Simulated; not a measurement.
**BW: a listed cell, distorted in several ways**

A set of self-consistent runs on BW under further strains and shifts, distortions that keep the symmetry, other functionals, to map its energy surface near the listed cell.

Method: DFT PBE, scalar-relativistic, plane waves, PAW.

1 further run of the same task is left out (it didn't finish).

## Step 1: The system as given

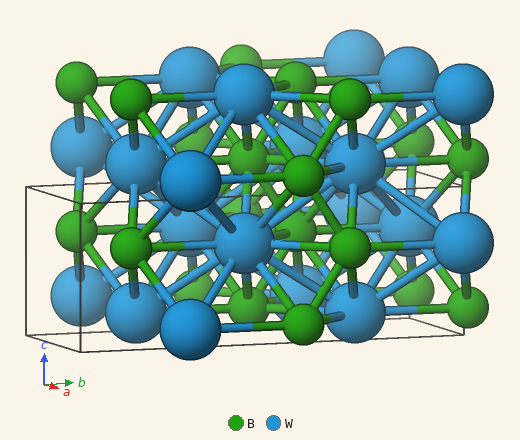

Start, viewed slightly off an axis; boron green, tungsten blue. 2×1×2 cells are drawn. The cell drawn here is the conventional one.

As a file:

```
B W
1.0
     1.58091   -4.24112    0.00000
     1.58091    4.24112    0.00000
     0.00000    0.00000    3.09513
B W
2 2
Cartesian
  1.5809 -0.5176 0.7738
  1.5809 0.5176 2.3213
  1.5809 -3.0145 0.7738
  1.5809 3.0145 2.3213
```

The structure comes from the Materials Project (structure only).

## Step 2: Another functional, on a distorted cell: LDA

The change: strain xx, yy, zz, yz, xz, xy = -3.5, -3.5, -3.5, +0.0, +0.0, +0.0 %.

File input.yaml:

```yaml
crystal:
  lattice:
    - [1.5255111117, -4.0925069866, 0.0]
    - [1.5255111117, 4.0925069866, 0.0]
    - [0.0, 0.0, 2.9866732674]
  atoms:
    - { symbol: B, position: [0.56102184, 0.43897816, 0.25] }
    - { symbol: B, position: [0.43897816, 0.56102184, 0.75] }
    - { symbol: W, position: [0.85538523, 0.14461477, 0.25] }
    - { symbol: W, position: [0.14461477, 0.85538523, 0.75] }
basis:
  ecutwfc: 420
kpoints:
  mp_grid: { grid: [14, 14, 14] }
hamiltonian:
  xc: lda
scf:
  occupations: { method: gaussian, width: 0.1 }
output:
  forces: true
  stress: true
  eigenvalues: true
```

The run is started by

```sh
> dft run input.yaml --threads 1 --pin off --max-ram 1331MiB --backend cpu --events-out ev --progress --plain --runs-dir out
```

The log of the run, cut to the lines that bear on the results:

```text
Warning: RAYON_NUM_THREADS=1 ignored (pool sized by the plan → 1); use --threads N
[...]
Pseudopotentials: kind: paw
Pseudopotential: B, paw, valence charge 3, recommended cutoff 420 eV (normal), B.paw
Pseudopotential: W, paw, valence charge 14, recommended cutoff 420 eV (normal), W.paw
Functional definition: SPW92
[...]
Crystal: 4 atoms, lattice volume = 37.293 Å³
Basis set: ecut = 420 eV, 737 PW (Γ)
Bands: 21, of which v1, the nominal top of the filled ones, is band 17 counted from 1 (16 counted from 0)
Symmetry: 8 space group operations
Space group: Cmcm (ITA 63), of the structure as read, at distance tolerance 3.3e-5 Å
k-points: 456 of 2744
[...]
SCF iter   1: F=—  HF=-20560.579182 eV  |F-HF|=—  |Δ(HF+E_count)|=         —  Δρ=8.17e-3  dr2=2.97e-2  ethr=1.77e-3  ⟨swp⟩=5.2  Hψ=45869  notcnv=0
[...]
SCF iter   6: F=-20560.571161 eV  HF=-20560.571161 eV  |F-HF|=7.28e-11  |Δ(HF+E_count)|=  8.22e-10  Δρ=1.20e-6  dr2=2.86e-10  ethr=5.24e-11  ⟨swp⟩=3.2  Hψ=36069  notcnv=0
[...]
SCF converged after 6 iterations
Free energy (F): -20560.571161 eV
[...]
E sigma→0 (E₀):  -20560.567884 eV
Entropy (-TS):   -0.006554 eV (-1.638 meV/atom)
Fermi energy:    24.057952 eV
[...]
--- Forces (eV/Å), atoms counted from 1 ---
  atom   1  B      0.00000000    -0.05374990     0.00000000
  atom   2  B      0.00000000     0.05374990     0.00000000
  atom   3  W      0.00000000     0.32794463     0.00000000
  atom   4  W      0.00000000    -0.32794463     0.00000000
[...]
--- Stress (GPa, compression-positive) ---
       34.849788       0.000000       0.000000
        0.000000      35.551724       0.000000
        0.000000       0.000000      33.923215
  P = ⅓ Tr σ = 34.7749 GPa (347.749 kbar)
--- Band table (eV; the first three rows and the last of 456) ---
  k-point 0: bands = ["-50.3929", "-50.2214", "-15.3389", "-14.7759", "-14.7643", "-14.4518", "-14.2072", "-14.1895", "9.1944", "14.3101", "17.7946", "18.7476", "18.9272", "19.0260", "20.9883", "22.6175", "23.2700", "24.0857", "25.4197", "25.4516", "26.5710"]
[...]
```

Run time: 9.6 s. Hardware: 1 thread of an x86-64 CPU, shared host; peak memory 0.6 GiB.

## Step 3: A change within the space group

What differs from the listed cell: strain xx, yy, zz, yz, xz, xy = -0.1, +7.3, +4.5, +0.0, +0.0, +0.0 %; atoms moved by 0.06 Å root mean square, at most 0.08 Å.

File input.yaml:

```yaml
crystal:
  lattice:
    - [1.579072209, -4.5505898912, 0.0]
    - [1.579072209, 4.5505898912, 0.0]
    - [0.0, 0.0, 3.2335096058]
  atoms:
    - { symbol: B, position: [0.5710077962, 0.4289922038, 0.25] }
    - { symbol: B, position: [0.4289922038, 0.5710077962, 0.75] }
    - { symbol: W, position: [0.8559790373, 0.1440209627, 0.25] }
    - { symbol: W, position: [0.1440209627, 0.8559790373, 0.75] }
basis:
  ecutwfc: 420
kpoints:
  mp_grid: { grid: [14, 14, 14] }
hamiltonian:
  xc: pbe
scf:
  occupations: { method: gaussian, width: 0.1 }
output:
  forces: true
  stress: true
  eigenvalues: true
```

The run is started by

```sh
> dft run input.yaml --threads 1 --pin off --max-ram 1331MiB --backend cpu --events-out ev --progress --plain --runs-dir out
```

The log of the run, cut to the lines that bear on the results:

```text
Warning: RAYON_NUM_THREADS=1 ignored (pool sized by the plan → 1); use --threads N
[...]
Pseudopotentials: kind: paw
Pseudopotential: B, paw, valence charge 3, recommended cutoff 420 eV (normal), B.paw
Pseudopotential: W, paw, valence charge 14, recommended cutoff 420 eV (normal), W.paw
Functional definition: PBE
[...]
Crystal: 4 atoms, lattice volume = 46.470 Å³
Basis set: ecut = 420 eV, 913 PW (Γ), exchange–correlation on 72×72×48 points (8 copies of the dense FFT grid, shifted against one another)
Bands: 21, of which v1, the nominal top of the filled ones, is band 17 counted from 1 (16 counted from 0)
Symmetry: 8 space group operations
Space group: Cmcm (ITA 63), of the structure as read, at distance tolerance 3.6e-5 Å
k-points: 456 of 2744
[...]
SCF iter   1: F=—  HF=-21082.307980 eV  |F-HF|=—  |Δ(HF+E_count)|=         —  Δρ=3.84e-3  dr2=8.92e-3  ethr=1.77e-3  ⟨swp⟩=5.1  Hψ=43869  notcnv=0
[...]
SCF iter   6: F=-21082.306654 eV  HF=-21082.306654 eV  |F-HF|=5.09e-11  |Δ(HF+E_count)|=   3.41e-9  Δρ=1.18e-6  dr2=3.93e-10  ethr=9.48e-11  ⟨swp⟩=3.3  Hψ=35338  notcnv=0
[...]
SCF converged after 6 iterations
Free energy (F): -21082.306654 eV
[...]
E sigma→0 (E₀):  -21082.301818 eV
Entropy (-TS):   -0.009672 eV (-2.418 meV/atom)
Fermi energy:    19.120182 eV
[...]
--- Forces (eV/Å), atoms counted from 1 ---
  atom   1  B      0.00000000     0.70089853     0.00000000
  atom   2  B      0.00000000    -0.70089853     0.00000000
  atom   3  W      0.00000000    -0.45832579     0.00000000
  atom   4  W      0.00000000     0.45832579     0.00000000
[...]
--- Stress (GPa, compression-positive) ---
      -17.008901       0.000000       0.000000
        0.000000     -33.854009       0.000000
        0.000000       0.000000     -30.012646
  P = ⅓ Tr σ = -26.9585 GPa (-269.585 kbar)
--- Band table (eV; the first three rows and the last of 456) ---
[... band rows left out ...]
[...]
```

Run time: 12 s. Hardware: 1 thread of an x86-64 CPU, shared host; peak memory 0.66 GiB.

## Step 4: A distortion of lower symmetry

Against the listed cell: strain xx, yy, zz, yz, xz, xy = -2.0, -4.7, +2.6, +3.1, +0.0, +0.0 %; atoms moved by 0.06 Å root mean square, at most 0.08 Å.

File input.yaml:

```yaml
crystal:
  lattice:
    - [1.5497464016, -4.0402564414, -0.1323652204]
    - [1.5497464016, 4.0402564414, 0.1323652204]
    - [0.0, 0.0965988981, 3.1770235472]
  atoms:
    - { symbol: B, position: [0.5567639084, 0.4432360916, 0.2265509017] }
    - { symbol: B, position: [0.4432360916, 0.5567639084, 0.7734490983] }
    - { symbol: W, position: [0.8555240579, 0.1444759421, 0.2580877893] }
    - { symbol: W, position: [0.1444759421, 0.8555240579, 0.7419122107] }
basis:
  ecutwfc: 420
kpoints:
  mp_grid: { grid: [14, 14, 14] }
hamiltonian:
  xc: pbe
scf:
  occupations: { method: gaussian, width: 0.1 }
output:
  forces: true
  stress: true
  eigenvalues: true
  write_density: true
  write_potential: true
  elf: true
  volumetric_format: npy
```

The run is started by

```sh
> dft run input.yaml --threads 1 --pin off --max-ram 1331MiB --backend cpu --events-out ev --progress --plain --runs-dir out
```

The log of the run, cut to the lines that bear on the results:

```text
Warning: RAYON_NUM_THREADS=1 ignored (pool sized by the plan → 1); use --threads N
[...]
Pseudopotentials: kind: paw
Pseudopotential: B, paw, valence charge 3, recommended cutoff 420 eV (normal), B.paw
Pseudopotential: W, paw, valence charge 14, recommended cutoff 420 eV (normal), W.paw
Functional definition: PBE
[...]
Crystal: 4 atoms, lattice volume = 39.745 Å³
Basis set: ecut = 420 eV, 785 PW (Γ), exchange–correlation on 60×60×48 points (8 copies of the dense FFT grid, shifted against one another)
Bands: 21, of which v1, the nominal top of the filled ones, is band 17 counted from 1 (16 counted from 0)
Symmetry: 4 space group operations
Space group: C2/m (ITA 12), of the structure as read, at distance tolerance 3.4e-5 Å
k-points: 744 of 2744
[...]
SCF iter   1: F=—  HF=-21082.391132 eV  |F-HF|=—  |Δ(HF+E_count)|=         —  Δρ=4.12e-3  dr2=4.06e-3  ethr=1.77e-3  ⟨swp⟩=5.2  Hψ=73993  notcnv=0
[...]
SCF iter   6: F=-21082.390874 eV  HF=-21082.390874 eV  |F-HF|=2.18e-10  |Δ(HF+E_count)|=  2.91e-11  Δρ=1.14e-6  dr2=4.87e-10  ethr=5.49e-11  ⟨swp⟩=6.8  Hψ=99210  notcnv=0
[...]
SCF converged after 6 iterations
Free energy (F): -21082.390874 eV
[...]
E sigma→0 (E₀):  -21082.387396 eV
Entropy (-TS):   -0.006956 eV (-1.739 meV/atom)
Fermi energy:    22.768218 eV
[...]
--- Forces (eV/Å), atoms counted from 1 ---
  atom   1  B      0.00000000    -1.46752821     1.28921457
  atom   2  B      0.00000000     1.46752821    -1.28921457
  atom   3  W      0.00000000     0.51513254    -0.25270974
  atom   4  W      0.00000000    -0.51513254     0.25270974
[...]
--- Stress (GPa, compression-positive) ---
       24.173670       0.000000       0.000000
        0.000000      39.667757     -15.045155
        0.000000     -15.045156      11.743964
  P = ⅓ Tr σ = 25.1951 GPa (251.951 kbar)
--- Band table (eV; the first three rows and the last of 744) ---
[... band rows left out ...]
[...]
```

It took 21 s on 1 thread of an x86-64 CPU, shared host; peak memory 0.74 GiB.

Axes a, b and c in the maps are those of this run's conventional cell (a, b, c = 8.085, 3.099, 3.178 Å).

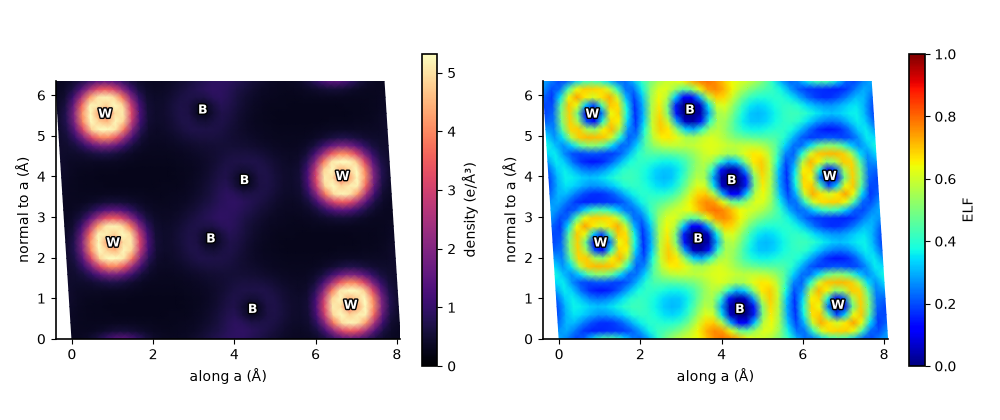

Density (left) and ELF (right) in a lattice plane of the grid's cell (edges 8.08 and 3.18 Å, at 0.000 of the third edge), which holds B and W. Only atoms in the plane are labelled. Both are smooth fields of the valence electrons: close to the nuclei they are not physical.

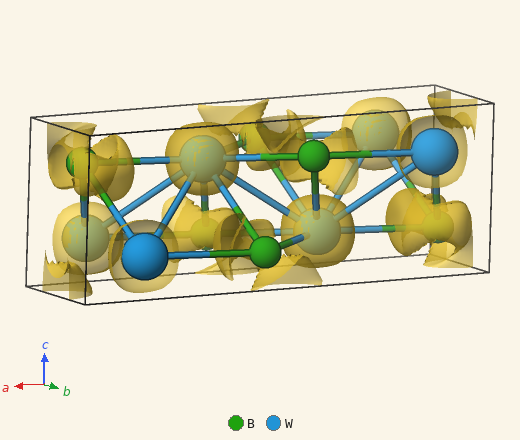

Surface of ELF = 0.63, drawn in one cell.

The highest ELF values outside the cores: 0.79 on the B–B line, 0.8 Å from B; 0.69 beside B, off the lines to its neighbours, 0.9 Å from B.

## Step 5: Results

| step | case | energy (meV/atom) | pressure (GPa) | largest force (eV/Å) | gap on the mesh (eV) |
| --- | --- | --- | --- | --- | --- |
| 2 | another functional, on a distorted cell: LDA | n/a | 34.8 | 0.33 | 0.00 |
| 3 | a change within the space group | +0.0 | -27.0 | 0.70 | 0.00 |
| 4 | a distortion of lower symmetry | -21.4 | 25.2 | 1.95 | 0.00 |

Energies are counted from step 3, with the smearing taken to zero. Other atoms or functionals have another zero of energy (n/a). A gap of 0.00 means none on the mesh at this level.

What this shows: Among the distorted cells of the listed formula and level the largest force, 1.95 eV/Å, comes in step 4, shared by 2 atoms. The distorted cells of the listed formula and level show no gap on the mesh. Spin-orbit coupling is left out for W.
